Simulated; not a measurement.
# BP: which phonons feel the volume

BP in the cubic space group F4̄3m; a = 4.548 Å. Phonons computed with PBE from force constants that density-functional perturbation theory gave on 4 × 4 × 4 wavevectors (a plane-wave cutoff of 420 eV and 12 × 12 × 12 k-points).

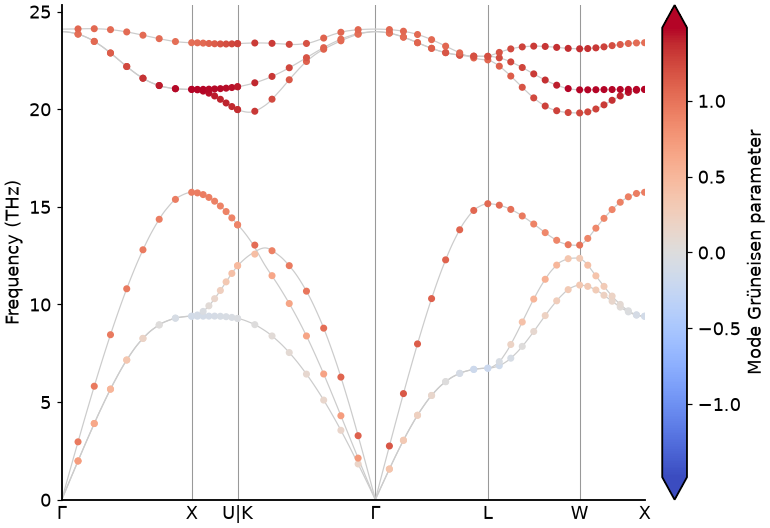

The Grüneisen parameter of a mode, −d ln ω / d ln V, tells how its frequency responds to a change of volume; here it comes from phonons at 98.5 and 101.5 % of the volume. Apart from Γ itself it runs on this path from −0.19 (at L, 6.73 THz) to 1.50 (at W, 20.99 THz). 10 % of the points are negative: these modes stiffen as the crystal expands, and where they dominate, at low temperature, they can make it contract on heating.

Cost of the run (DFPT phonons, PBE, BP, 2 atoms, k-mesh 12×12×12, cutoff 420 eV, q-mesh 4×4×4): 62 s of wall time on 2 threads of Intel Xeon 6975P-C (Granite Rapids), shared host.
